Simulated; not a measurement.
# Vibrational modes of LiF

LiF in the hexagonal space group P6₃mc. The arrows show how the atoms move in three of the vibrations at the zone centre; half a period later all arrows turn round. Modes computed with LDA by linear response, at the computed lattice constants.

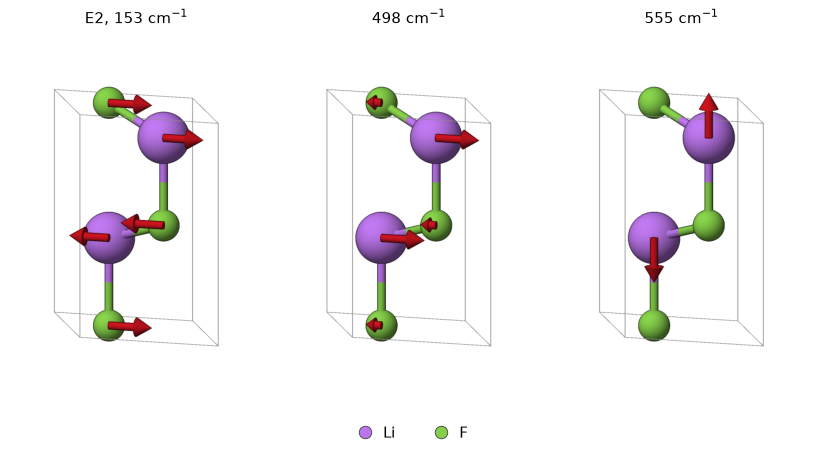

- The E2 mode at 153 cm⁻¹ is twofold, so the motion can also point elsewhere; in it F has 76 % of the kinetic energy.
- The mode at 498 cm⁻¹ is twofold, so the motion can also point elsewhere; in it Li has 73 % of the kinetic energy.
- The mode at 555 cm⁻¹: Li has 100 % of the kinetic energy.

This is not the usual form of LiF, which has the space group Fm3̄m.

Measured cost: 18 s on 4 threads of Arm Neoverse V2, shared host (DFPT phonons, LDA, LiF, 4 atoms, k-mesh 12×12×8, cutoff 420 eV).
